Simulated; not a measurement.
# Majority and minority states of GdAu₂Si₂

GdAu₂Si₂, tetragonal, space group I4/mmm (No. 139); a = 4.243 Å and c = 10.165 Å. Calculated with the LDA+U functional (a plane-wave cutoff of 420 eV and 14 × 14 × 14 k-points); the density of states was taken on 18 × 18 × 18 k-points. An effective U acts on Gd f (6 eV). Moments: Gd 7.1 μB, on a single atom of the cell. Other orders can lie lower. Bands go on below the plot.

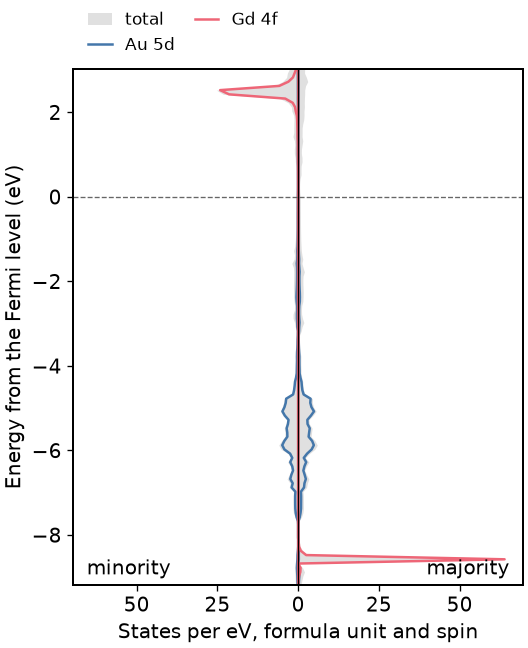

Filled majority states outnumber filled minority ones by 7.10 per formula unit: that is the net spin moment in μB. At the Fermi level the two spins have 0.62 (majority) and 0.66 (minority) states per eV and formula unit.

Spin–orbit coupling is left out; it splits the Au 5d level in two, over 1 eV apart.

The run (SCF, bands and DOS, LDA+U, spin-polarised, GdSi2Au2, 5 atoms, k-mesh 14×14×14, cutoff 420 eV, dense mesh 18×18×18) took 2.6 min on 2 threads of Arm Neoverse V2, shared host.
